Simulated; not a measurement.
# Reflection and absorption of PbI₂

PbI₂, trigonal, space group P3̄m1 (No. 164); a = 4.555 Å and c = 6.977 Å. The response was computed with PBEsol and spin–orbit coupling, for independent particles, on a mesh of 9 × 9 × 5 k-points with the bands interpolated in between, with Gaussian lines of 0.17 eV full width. The curves follow from the dielectric function for the field across the optic axis.

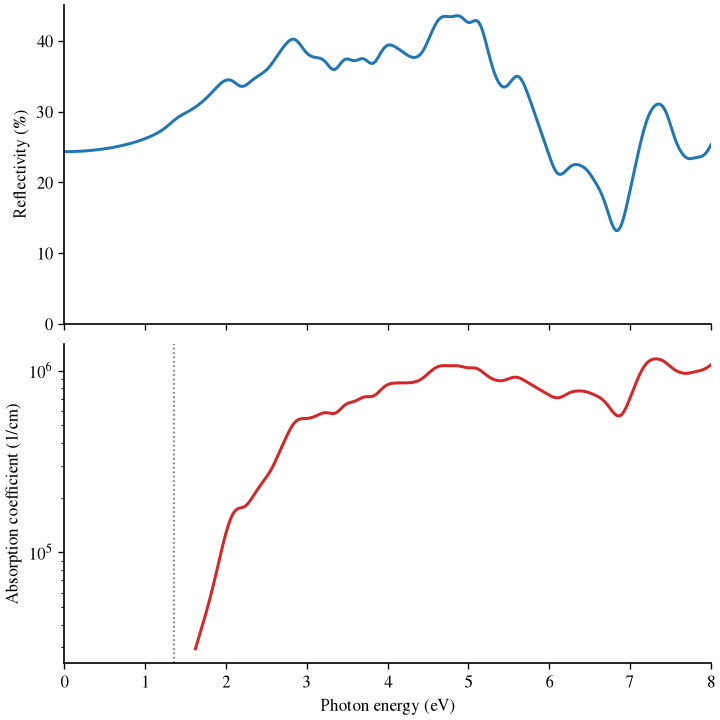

At normal incidence a surface in air reflects 26.2 % of light of 1.0 eV. In the range shown reflectivity peaks at 4.9 eV with 44 %. The dotted line marks the smallest vertical gap, 1.36 eV. The absorption curve is drawn from 1.6 eV on, since nearer the gap the width of the lines shapes it. At 2.5 eV the coefficient is 260000 per cm, so the intensity falls to 1/e within 38.7 nm.

Excitons are missing, so measured absorption is stronger near its onset. Local fields are left out too. Since PBEsol tends to underestimate gaps, a measured spectrum probably starts at higher energy, and what the run absorbs below the true gap is an error of the functional.

Run time: 7.2 min on 4 threads of AMD EPYC 7B13 (Zen 3), shared host (SCF, optical response and bands, PBEsol, spin-orbit, PbI2, 3 atoms, k-mesh 6×6×4, cutoff 420 eV, dense mesh 9×9×5).
